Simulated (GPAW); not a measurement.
# Band structure of CO₂

CO₂, tetragonal, space group P4₂/mnm (No. 136), a = 4.227 Å and c = 4.688 Å. The plot shows bands computed with LDA in GPAW (a plane-wave cutoff of 600 eV). Dots are the computed points. Zero is the top of the valence band.

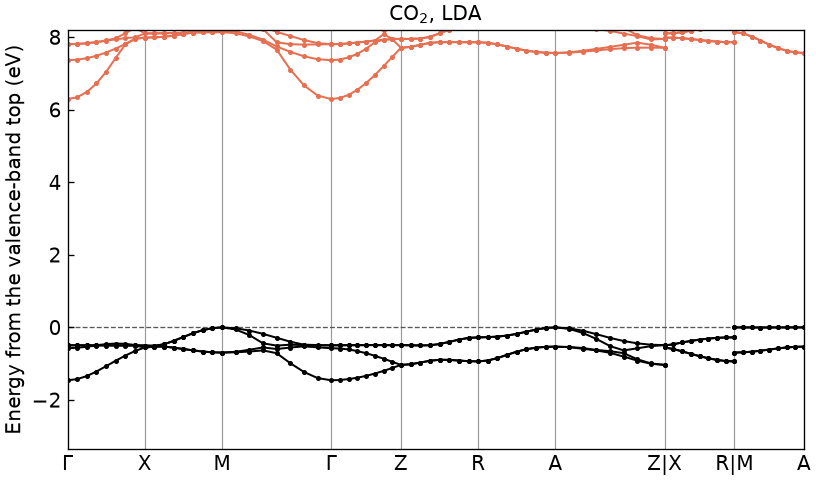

On the lines shown, the highest filled state is at M and A, the lowest empty one at Γ. That makes an indirect gap of 6.29 eV. Vertical transitions start at 6.79 eV, at Γ. The uppermost set of filled bands, four in number, spans 1.5 eV on these lines. Gaps from LDA tend to fall short of measured ones, often by a third or more. The structure is taken as given: this run doesn't tell whether it is the form that the compound takes at room conditions.

```
point  highest filled (eV)  lowest empty (eV)  difference (eV)
    Γ                −0.49               6.29             6.79
    X                −0.50               7.99             8.49
    M                 0.00               8.14             8.14
    Z                −0.49               7.71             8.20
    R                −0.27               7.86             8.13
    A                 0.00               7.56             7.56
```

Wall times in the study that this comes from, which may hold more runs than are used here (GPAW, LDA, CO2, 6 atoms, cutoff 600 eV), all on 4 MPI ranks of Arm Neoverse V2, shared host:

| run | k-mesh | wall time |
| --- | --- | --- |
| SCF | 6×6×6 | 16 s |
| bands | – | 18 s |

Each time is that of one step. Some steps read the files of earlier runs, which need not all be listed here.
